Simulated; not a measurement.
**Os: a strain scan**

The task, for Os: see how energy and stress answer to the strain pattern (1, 1, 0, 0, 0, 0).

Program: an electronic-structure code. Level of theory: DFT r2SCAN, scalar-relativistic, plane waves, PAW. These are calculated values, not measurements.

**1. The system as given**

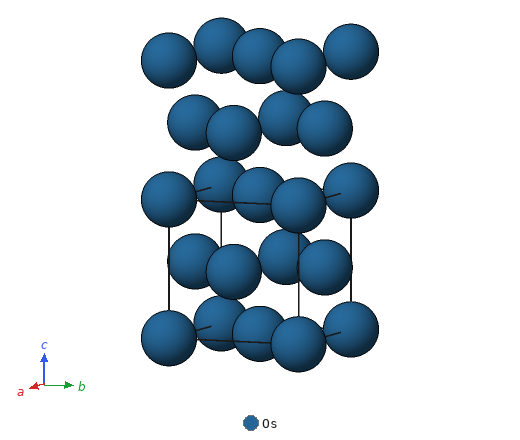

The starting structure, seen slightly off an axis (osmium blue). 1×1×2 cells are drawn. Atoms on the faces are drawn again on the opposite ones. The cell drawn here is the conventional one.

Coordinates:

```cif
data_structure
_symmetry_space_group_name_H-M 'P 1'
_symmetry_Int_Tables_number 1
_cell_length_a 2.7506
_cell_length_b 2.7506
_cell_length_c 2.7506
_cell_angle_alpha 60.000
_cell_angle_beta 60.000
_cell_angle_gamma 60.000
_cell_volume 14.72
loop_
_atom_site_label
_atom_site_type_symbol
_atom_site_fract_x
_atom_site_fract_y
_atom_site_fract_z
_atom_site_occupancy
Os1 Os 0.00000 0.00000 0.00000 1
```

No relaxation comes first: the listed cell is the starting point.

**2. The reference cell**

Reference values: F = -11397.4454 eV; pressure -16.89 GPa; largest force 0.000 eV/Å; gap on the mesh none (metal). It was computed beforehand with the settings of the runs below.

**3. Setting up a strain scan**

The cell is strained by ε times the Voigt pattern (1, 1, 0, 0, 0, 0) (xx, yy, zz, yz, xz, xy; engineering shear), with fractional coordinates fixed (clamped ions). The stress on the pattern is the sum of the stress components weighted by it, tension positive.

**4. Point ε = -0.1500**

input.yaml reads:

```yaml
crystal:
  lattice:
    - [0.0, 1.65325, 1.945]
    - [1.65325, 0.0, 1.945]
    - [1.65325, 1.65325, 0.0]
  atoms:
    - { symbol: Os, position: [0.0, 0.0, 0.0] }
basis:
  ecutwfc: 500
kpoints:
  mp_grid: { grid: [20, 20, 20] }
hamiltonian:
  xc: r2scan
scf:
  occupations: { method: gaussian, width: 0.15 }
output:
  forces: true
  stress: true
  eigenvalues: true
```

Started as:

```sh
$ dft run input.yaml --threads 1 --pin off --max-ram 2560MiB --backend cpu --events-out ev --progress --plain --runs-dir out
```

Log:

```text
Warning: RAYON_NUM_THREADS=1 ignored (pool sized by the plan → 1); use --threads N
Engine: dft, aarch64-unknown-linux-gnu
Pseudopotentials: kind: paw
Pseudopotential: Os, paw, valence charge 16, recommended cutoff 500 eV (meta_gga), Os.paw
Functional definition: r2SCAN
  parameter k0 = 0.174
  parameter k1 = 0.065
  parameter a1 = 4.9479
  exchange = r2scan_x(k0 = k0, k1 = k1, a1 = a1)
  correlation = r2scan_c
Crystal: 1 atoms, lattice volume = 10.632 Å³
Basis set: ecut = 500 eV, 283 PW (Γ), exchange–correlation on 80×80×72 points (64 copies of the dense FFT grid, shifted against one another)
Bands: 12, of which v1, the nominal top of the filled ones, is band 8 counted from 1 (7 counted from 0)
Symmetry: 16 space group operations
Space group: I4/mmm (ITA 139), of the structure as read, at distance tolerance 2.2e-5 Å
k-points: 641 of 8000
Non-local potential: Os, projectors of the file, l = 0: 3, l = 1: 2, l = 2: 2, l = 3: 1
PAW form: soft (Blöchl's): semilocal exchange-correlation on the pseudo side does not see the compensation charge
PAW frozen core: Os, regenerated for the run's functional (the file was generated under x = pbe(κ = 0.804, μ = 0.2195149727645171), c = pbe(β = 0.06672455060314922))
PAW one-centre angular grid: Os, 590 points (default); XC on 160 Gauss nodes
Initial density: superposition of atomic densities (neutral atoms: chi_scale 0, normalization atom), corrected by the library's trained network
Initial wavefunctions: pseudopotential atomic-orbital guess
Functional: x = r2scan, c = r2scan; τ floored in thin density (d = 2e-4 eV/Å³)
SCF iter   1: F=—  HF=-11395.084756 eV  |F-HF|=—  |Δ(HF+E_count)|=         —  Δρ=1.42e-2  dr2=9.67e-3  dr2_τ=9.13e-2  ethr=1.77e-3  ⟨swp⟩=5.0  Hψ=40909  notcnv=0
preconditioner: auto → none  [metal: Δε(μ)=0.001 eV  Ē_g=16.111 eV  σ=0.150 eV  W_gap=0.00  n_scr=0 (ndim 8)  ℏωp=32.2 eV  f_vac=0.000  D(μ)=0.72/eV (n_scr^D=10)]
SCF iter   2: F=—  HF=-11395.137008 eV  |F-HF|=—  |Δ(HF+E_count)|=   5.23e-2  Δρ=6.01e-3  dr2=1.17e-3  dr2_τ=2.20e-4  ethr=6.04e-5  ⟨swp⟩=2.4  Hψ=16752  notcnv=0  defer=15
SCF iter   3: F=—  HF=-11395.137086 eV  |F-HF|=—  |Δ(HF+E_count)|=   7.74e-5  Δρ=1.23e-3  dr2=4.08e-5  dr2_τ=1.15e-5  ethr=7.29e-6  ⟨swp⟩=2.4  Hψ=10851  notcnv=0  defer=15
SCF iter   4: F=—  HF=-11395.137099 eV  |F-HF|=—  |Δ(HF+E_count)|=   1.36e-5  Δρ=1.89e-4  dr2=1.52e-6  dr2_τ=1.39e-6  ethr=2.55e-7  ⟨swp⟩=2.7  Hψ=12103  notcnv=0  defer=15
iter 5 did not close the SCF: its close was put off for the readings that it lacked (scf_convergence_deferred on its scf_iter line)
SCF iter   5: F=-11395.137100 eV  HF=-11395.137100 eV  |F-HF|=8.82e-8  |Δ(HF+E_count)|=   5.74e-7  Δρ=4.47e-5  dr2=5.73e-8  dr2_τ=1.27e-8  ethr=9.49e-9  ⟨swp⟩=2.3  Hψ=11815  notcnv=0  defer=15
SCF iter   6: F=-11395.137100 eV  HF=-11395.137100 eV  |F-HF|=5.09e-11  |Δ(HF+E_count)|=   1.07e-7  Δρ=5.30e-6  dr2=1.59e-9  dr2_τ=3.86e-10  ethr=3.58e-10  ⟨swp⟩=3.2  Hψ=30680  notcnv=0
the search or the solves at the SCF's close seem to have found levels that the self-consistency loop had missed (the run counts 1). By its estimate they hold under 1e-12 electrons; where the run keeps them, the occupations were computed again with them
SCF 1 converged in 6 iterations: F = -11395.137100 eV  dr2 = 1.59e-9
SCF converged after 6 iterations
Free energy (F): -11395.137100 eV
Harris-Foulkes:  -11395.137100 eV  (|F-HF|=5.09e-11)
Internal energy: -11395.129065 eV  (E = F + TS)
E sigma→0 (E₀):  -11395.133083 eV
Entropy (-TS):   -0.008035 eV (-8.035 meV/atom)
Fermi energy:    35.424180 eV
--- Per-component energies (eV) ---
  E_band       = 56.517360
  E_kinetic    = 582.655010
  E_local      = -516.426759  (includes V_loc(G=0)·N_el)
  E_nonlocal   = 3.052413
  E_hartree    = 256.174074
  E_xc         = -258.908988
  E_vxc        = -322.864772  (∫ρ·V_xc dr)
  E_paw        = -9042.457104  (= ΣΔE_a)
  E_vpaw       = -221.062987  (= ΣTr[D̂ρ^β])
  E_aug_tail   = -0.000133  (compensation charges beyond the density's cutoff)
  E_vtau       = 18.815751  (kinetic-family band-sum trace: ∫τ·v_τ [+ j·A + Jᵃ·Aᵃ] dr)
  E_ewald      = -2418.832567
  E_core_change = -0.385013  (= ΣΔE_core)
  E_smearing   = -0.008035  (= −TS)
  E_closure    = 0.000000  (closes the sum)
  Σ components = -11395.137100   (vs F -11395.137100, Δ=0.00e0)
--- Forces (eV/Å), atoms counted from 1 ---
  atom   1  Os     0.00000000     0.00000000    -0.00000000
  max |Σ_I F_I| component: 5.24e-32 eV/Å
--- Stress (GPa, compression-positive) ---
      281.942204       0.000000      -0.000000
        0.000000     281.942204      -0.000000
       -0.000000      -0.000000     138.019559
  P = ⅓ Tr σ = 233.9680 GPa (2339.680 kbar)
--- Band table (eV; the first three rows and the last of 641) ---
  k-point 0: bands = ["-53.7213", "-11.4477", "-11.1293", "-11.1293", "21.6942", "28.5658", "32.2044", "32.2044", "32.5206", "37.8611", "48.9913", "51.8025"]
  k-point 1: bands = ["-53.7116", "-11.4739", "-11.2011", "-11.1309", "21.8717", "28.6407", "32.0431", "32.2830", "32.5369", "37.7192", "49.3245", "52.0258"]
  k-point 2: bands = ["-53.6835", "-11.5893", "-11.3666", "-11.1356", "22.3761", "28.8433", "31.5675", "32.5063", "32.6842", "37.3394", "50.1781", "52.6456"]
  k-point 640: bands = ["-53.3848", "-13.8295", "-11.7061", "-11.7061", "24.1437", "25.0563", "36.3784", "39.8487", "40.1886", "40.1886", "50.2811", "52.0523"]
```

Run time: 16 s. Hardware: 1 thread of Arm Neoverse V1, shared host; peak memory 0.4 GiB.

**5. ε = 0.1125**

Changes to input.yaml since step 4:

```diff
@@ -2,5 +2,5 @@
   lattice:
-    - [0.0, 1.65325, 1.945]
-    - [1.65325, 0.0, 1.945]
-    - [1.65325, 1.65325, 0.0]
+    - [0.0, 2.1638125, 1.945]
+    - [2.1638125, 0.0, 1.945]
+    - [2.1638125, 2.1638125, 0.0]
   atoms:
```

Started as:

```sh
$ dft run input.yaml --threads 1 --pin off --max-ram 2560MiB --backend cpu --events-out ev --progress --plain --runs-dir out
```

Log:

```text
[... 30 lines left out ...]
SCF 1 converged in 6 iterations: F = -11396.436381 eV  dr2 = 1.89e-8
SCF converged after 6 iterations
Free energy (F): -11396.436381 eV
Harris-Foulkes:  -11396.436380 eV  (|F-HF|=5.34e-8)
Internal energy: -11396.423191 eV  (E = F + TS)
E sigma→0 (E₀):  -11396.429786 eV
Entropy (-TS):   -0.013189 eV (-13.189 meV/atom)
Fermi energy:    18.474788 eV
--- Per-component energies (eV) ---
  E_band       = -185.782203
  E_kinetic    = 554.765934
  E_local      = -1043.490536  (includes V_loc(G=0)·N_el)
  E_nonlocal   = -2.984641
  E_hartree    = 405.655271
  E_xc         = -248.932475
  E_vxc        = -308.409054  (∫ρ·V_xc dr)
  E_paw        = -9037.857329  (= ΣΔE_a)
  E_vpaw       = -215.147346  (= ΣTr[D̂ρ^β])
  E_aug_tail   = -0.000148  (compensation charges beyond the density's cutoff)
  E_vtau       = 18.173010  (kinetic-family band-sum trace: ∫τ·v_τ [+ j·A + Jᵃ·Aᵃ] dr)
  E_ewald      = -2023.194253
  E_core_change = -0.385013  (= ΣΔE_core)
  E_smearing   = -0.013189  (= −TS)
  E_closure    = -0.000000  (closes the sum)
  Σ components = -11396.436381   (vs F -11396.436381, Δ=0.00e0)
--- Forces (eV/Å), atoms counted from 1 ---
  atom   1  Os     0.00000000    -0.00000000     0.00000000
  max |Σ_I F_I| component: 4.93e-32 eV/Å
--- Stress (GPa, compression-positive) ---
      -63.273862       0.000000       0.000000
        0.000000     -63.273862       0.000000
        0.000000       0.000000     -42.538896
  P = ⅓ Tr σ = -56.3622 GPa (-563.622 kbar)
--- Band table (eV; the first three rows and the last of 641) ---
  k-point 0: bands = ["-69.7818", "-28.2633", "-28.2633", "-28.2363", "9.3738", "16.0338", "16.0338", "17.1370", "17.6837", "18.9802", "32.7864", "36.3891"]
  k-point 1: bands = ["-69.7810", "-28.2713", "-28.2658", "-28.2407", "9.4683", "16.0254", "16.0710", "17.1305", "17.6753", "18.9455", "32.9363", "36.2230"]
  k-point 2: bands = ["-69.7786", "-28.3007", "-28.2731", "-28.2470", "9.7458", "15.9869", "16.1626", "17.1312", "17.6734", "18.8556", "33.3488", "35.5600"]
  k-point 640: bands = ["-69.7275", "-28.6768", "-28.4946", "-28.4946", "13.0958", "13.4585", "20.0070", "20.5812", "20.5812", "21.7846", "28.2557", "28.2558"]
```

Wall time 17 s (1 thread of Arm Neoverse V1, shared host); peak memory 0.48 GiB.

**6. At ε = -0.0750**

Changes to input.yaml since step 5:

```diff
@@ -2,5 +2,5 @@
   lattice:
-    - [0.0, 2.1638125, 1.945]
-    - [2.1638125, 0.0, 1.945]
-    - [2.1638125, 2.1638125, 0.0]
+    - [0.0, 1.799125, 1.945]
+    - [1.799125, 0.0, 1.945]
+    - [1.799125, 1.799125, 0.0]
   atoms:
```

Started as:

```sh
$ dft run input.yaml --threads 1 --pin off --max-ram 2560MiB --backend cpu --events-out ev --progress --plain --runs-dir out
```

Log:

```text
Warning: RAYON_NUM_THREADS=1 ignored (pool sized by the plan → 1); use --threads N
[... 9 set-up lines as earlier in the session ...]
Crystal: 1 atoms, lattice volume = 12.591 Å³
Basis set: ecut = 500 eV, 315 PW (Γ), exchange–correlation on 80×80×80 points (64 copies of the dense FFT grid, shifted against one another)
Bands: 12, of which v1, the nominal top of the filled ones, is band 8 counted from 1 (7 counted from 0)
[... 1 set-up line as earlier in the session ...]
Space group: I4/mmm (ITA 139), of the structure as read, at distance tolerance 2.3e-5 Å
k-points: 641 of 8000
[... 7 set-up lines as earlier in the session ...]
SCF iter   1: F=—  HF=-11397.123224 eV  |F-HF|=—  |Δ(HF+E_count)|=         —  Δρ=1.07e-2  dr2=5.05e-3  dr2_τ=3.55e-2  ethr=1.77e-3  ⟨swp⟩=5.0  Hψ=40095  notcnv=0
preconditioner: auto → none  [metal: Δε(μ)=0.006 eV  Ē_g=13.895 eV  σ=0.150 eV  W_gap=0.02  n_scr=0 (ndim 8)  ℏωp=29.6 eV  f_vac=0.000  D(μ)=0.70/eV (n_scr^D=8)]
SCF iter   2: F=—  HF=-11397.149858 eV  |F-HF|=—  |Δ(HF+E_count)|=   2.66e-2  Δρ=4.63e-3  dr2=5.53e-4  dr2_τ=2.46e-4  ethr=3.16e-5  ⟨swp⟩=2.0  Hψ=15730  notcnv=0  defer=2
SCF iter   3: F=—  HF=-11397.150194 eV  |F-HF|=—  |Δ(HF+E_count)|=   3.35e-4  Δρ=1.11e-3  dr2=2.67e-5  dr2_τ=1.24e-5  ethr=3.45e-6  ⟨swp⟩=2.7  Hψ=10068  notcnv=0  defer=2
SCF iter   4: F=—  HF=-11397.150221 eV  |F-HF|=—  |Δ(HF+E_count)|=   2.76e-5  Δρ=8.99e-5  dr2=3.30e-7  dr2_τ=6.73e-8  ethr=1.67e-7  ⟨swp⟩=2.2  Hψ=10956  notcnv=0  defer=2
iter 5 did not close the SCF: its close was put off for the readings that it lacked (scf_convergence_deferred on its scf_iter line)
SCF iter   5: F=-11397.150222 eV  HF=-11397.150222 eV  |F-HF|=4.56e-8  |Δ(HF+E_count)|=   1.05e-6  Δρ=2.37e-5  dr2=2.37e-8  dr2_τ=6.72e-9  ethr=2.06e-9  ⟨swp⟩=2.2  Hψ=12503  notcnv=0  defer=2
SCF iter   6: F=-11397.150222 eV  HF=-11397.150222 eV  |F-HF|=8.68e-10  |Δ(HF+E_count)|=   5.91e-8  Δρ=3.84e-6  dr2=7.05e-10  dr2_τ=2.23e-10  ethr=1.48e-10  ⟨swp⟩=2.5  Hψ=28321  notcnv=0
the search or the solves at the SCF's close seem to have found levels that the self-consistency loop had missed (the run counts 1). By its estimate they hold under 1e-12 electrons; where the run keeps them, the occupations were computed again with them
SCF 1 converged in 6 iterations: F = -11397.150222 eV  dr2 = 7.05e-10
SCF converged after 6 iterations
Free energy (F): -11397.150222 eV
Harris-Foulkes:  -11397.150222 eV  (|F-HF|=8.68e-10)
Internal energy: -11397.142366 eV  (E = F + TS)
E sigma→0 (E₀):  -11397.146294 eV
Entropy (-TS):   -0.007857 eV (-7.857 meV/atom)
Fermi energy:    29.148915 eV
--- Per-component energies (eV) ---
  E_band       = -32.388521
  E_kinetic    = 569.316395
  E_local      = -680.985863  (includes V_loc(G=0)·N_el)
  E_nonlocal   = 0.011455
  E_hartree    = 298.047453
  E_xc         = -255.115571
  E_vxc        = -317.340773  (∫ρ·V_xc dr)
  E_paw        = -9040.068985  (= ΣΔE_a)
  E_vpaw       = -218.001801  (= ΣTr[D̂ρ^β])
  E_aug_tail   = -0.000151  (compensation charges beyond the density's cutoff)
  E_vtau       = 18.516936  (kinetic-family band-sum trace: ∫τ·v_τ [+ j·A + Jᵃ·Aᵃ] dr)
  E_ewald      = -2287.962085
  E_core_change = -0.385013  (= ΣΔE_core)
  E_smearing   = -0.007857  (= −TS)
  E_closure    = 0.000000  (closes the sum)
  Σ components = -11397.150222   (vs F -11397.150222, Δ=0.00e0)
--- Forces (eV/Å), atoms counted from 1 ---
  atom   1  Os     0.00000000     0.00000000    -0.00000000
  max |Σ_I F_I| component: 6.16e-32 eV/Å
--- Stress (GPa, compression-positive) ---
       75.933633       0.000000      -0.000000
        0.000000      75.933633      -0.000000
       -0.000000      -0.000000      34.616414
  P = ⅓ Tr σ = 62.1612 GPa (621.612 kbar)
--- Band table (eV; the first three rows and the last of 641) ---
  k-point 0: bands = ["-59.5343", "-17.6096", "-17.5370", "-17.5370", "16.8851", "24.6043", "26.0186", "26.0186", "28.1700", "30.1139", "42.8939", "47.4962"]
  k-point 1: bands = ["-59.5298", "-17.6302", "-17.5684", "-17.5403", "17.0268", "24.6364", "25.9521", "26.0831", "28.1419", "30.0376", "43.1597", "47.5626"]
  k-point 2: bands = ["-59.5166", "-17.7351", "-17.6132", "-17.5499", "17.4364", "24.6910", "25.8009", "26.2625", "28.1003", "29.8392", "43.8920", "47.3545"]
  k-point 640: bands = ["-59.3311", "-19.1010", "-17.9998", "-17.9998", "19.9551", "20.8522", "30.6689", "32.2774", "32.9727", "32.9727", "42.4859", "43.3568"]
```

Wall time 16 s (1 thread of Arm Neoverse V1, shared host); peak memory 0.42 GiB.

**7. Point ε = 0.0375**

Changes to input.yaml since step 6:

```diff
@@ -2,5 +2,5 @@
   lattice:
-    - [0.0, 1.799125, 1.945]
-    - [1.799125, 0.0, 1.945]
-    - [1.799125, 1.799125, 0.0]
+    - [0.0, 2.0179375, 1.945]
+    - [2.0179375, 0.0, 1.945]
+    - [2.0179375, 2.0179375, 0.0]
   atoms:
```

Started as:

```sh
$ dft run input.yaml --threads 1 --pin off --max-ram 2560MiB --backend cpu --events-out ev --progress --plain --runs-dir out
```

Log:

```text
Warning: RAYON_NUM_THREADS=1 ignored (pool sized by the plan → 1); use --threads N
[... 9 set-up lines as earlier in the session ...]
Crystal: 1 atoms, lattice volume = 15.840 Å³
Basis set: ecut = 500 eV, 395 PW (Γ), exchange–correlation on 96×96×96 points (64 copies of the dense FFT grid, shifted against one another)
Bands: 12, of which v1, the nominal top of the filled ones, is band 8 counted from 1 (7 counted from 0)
[... 1 set-up line as earlier in the session ...]
Space group: I4/mmm (ITA 139), of the structure as read, at distance tolerance 2.5e-5 Å
k-points: 641 of 8000
[... 7 set-up lines as earlier in the session ...]
SCF iter   1: F=—  HF=-11397.224113 eV  |F-HF|=—  |Δ(HF+E_count)|=         —  Δρ=8.50e-3  dr2=3.28e-3  dr2_τ=1.24e-2  ethr=1.77e-3  ⟨swp⟩=4.9  Hψ=41119  notcnv=0
preconditioner: auto → none  [metal: Δε(μ)=0.004 eV  Ē_g=11.210 eV  σ=0.150 eV  W_gap=0.02  n_scr=8 (ndim 8)  ℏωp=26.4 eV  f_vac=0.000  D(μ)=1.02/eV (n_scr^D=14)  sad-step TF]
SCF iter   2: F=—  HF=-11397.237588 eV  |F-HF|=—  |Δ(HF+E_count)|=   1.35e-2  Δρ=4.64e-3  dr2=9.88e-4  dr2_τ=2.35e-4  ethr=2.05e-5  ⟨swp⟩=2.0  Hψ=15277  notcnv=0
SCF iter   3: F=—  HF=-11397.238291 eV  |F-HF|=—  |Δ(HF+E_count)|=   7.02e-4  Δρ=3.54e-4  dr2=1.09e-5  dr2_τ=3.44e-6  ethr=6.17e-6  ⟨swp⟩=2.0  Hψ=10162  notcnv=0
SCF iter   4: F=—  HF=-11397.238313 eV  |F-HF|=—  |Δ(HF+E_count)|=   2.22e-5  Δρ=1.83e-4  dr2=2.37e-6  dr2_τ=5.31e-7  ethr=6.79e-8  ⟨swp⟩=2.1  Hψ=10617  notcnv=0
SCF iter   5: F=—  HF=-11397.238321 eV  |F-HF|=—  |Δ(HF+E_count)|=   7.80e-6  Δρ=8.51e-5  dr2=6.24e-7  dr2_τ=8.33e-8  ethr=1.48e-8  ⟨swp⟩=2.1  Hψ=10680  notcnv=0
SCF iter   6: F=-11397.238323 eV  HF=-11397.238323 eV  |F-HF|=1.86e-8  |Δ(HF+E_count)|=   1.81e-6  Δρ=1.07e-5  dr2=6.40e-9  dr2_τ=5.72e-10  ethr=6.25e-10  ⟨swp⟩=3.8  Hψ=34825  notcnv=0
the search or the solves at the SCF's close seem to have found levels that the self-consistency loop had missed (the run counts 1). By its estimate they hold under 1e-12 electrons; where the run keeps them, the occupations were computed again with them
SCF 1 converged in 6 iterations: F = -11397.238323 eV  dr2 = 6.40e-9
SCF converged after 6 iterations
Free energy (F): -11397.238323 eV
Harris-Foulkes:  -11397.238323 eV  (|F-HF|=1.86e-8)
Internal energy: -11397.226852 eV  (E = F + TS)
E sigma→0 (E₀):  -11397.232587 eV
Entropy (-TS):   -0.011470 eV (-11.470 meV/atom)
Fermi energy:    22.072792 eV
--- Per-component energies (eV) ---
  E_band       = -133.953105
  E_kinetic    = 558.305946
  E_local      = -906.612503  (includes V_loc(G=0)·N_el)
  E_nonlocal   = -2.303355
  E_hartree    = 362.717786
  E_xc         = -250.935358
  E_vxc        = -311.281650  (∫ρ·V_xc dr)
  E_paw        = -9038.323141  (= ΣΔE_a)
  E_vpaw       = -215.754438  (= ΣTr[D̂ρ^β])
  E_aug_tail   = -0.000137  (compensation charges beyond the density's cutoff)
  E_vtau       = 18.257108  (kinetic-family band-sum trace: ∫τ·v_τ [+ j·A + Jᵃ·Aᵃ] dr)
  E_ewald      = -2119.691077
  E_core_change = -0.385013  (= ΣΔE_core)
  E_smearing   = -0.011470  (= −TS)
  E_closure    = 0.000000  (closes the sum)
  Σ components = -11397.238323   (vs F -11397.238323, Δ=0.00e0)
--- Forces (eV/Å), atoms counted from 1 ---
  atom   1  Os     0.00000000     0.00000000    -0.00000000
  max |Σ_I F_I| component: 2.47e-32 eV/Å
--- Stress (GPa, compression-positive) ---
      -40.356511       0.000000       0.000000
        0.000000     -40.356511       0.000000
        0.000000      -0.000000     -30.816833
  P = ⅓ Tr σ = -37.1766 GPa (-371.766 kbar)
--- Band table (eV; the first three rows and the last of 641) ---
  k-point 0: bands = ["-66.3137", "-24.6787", "-24.6787", "-24.6702", "11.8214", "19.3116", "19.3116", "19.7960", "21.7526", "22.3484", "36.1571", "41.1349"]
  k-point 1: bands = ["-66.3122", "-24.6957", "-24.6818", "-24.6746", "11.9300", "19.2860", "19.3587", "19.8045", "21.7268", "22.3095", "36.3486", "40.8260"]
  k-point 2: bands = ["-66.3076", "-24.7509", "-24.6909", "-24.6813", "12.2478", "19.1758", "19.4827", "19.8719", "21.6728", "22.2127", "36.8839", "39.8461"]
  k-point 640: bands = ["-66.2210", "-25.3918", "-24.9906", "-24.9906", "15.4003", "15.9873", "24.0584", "24.6535", "24.7617", "24.7617", "33.3944", "33.3944"]
```

Run time: 21 s. Hardware: 1 thread of Arm Neoverse V1, shared host; peak memory 0.47 GiB.

(Continued in part 2 of 2.)
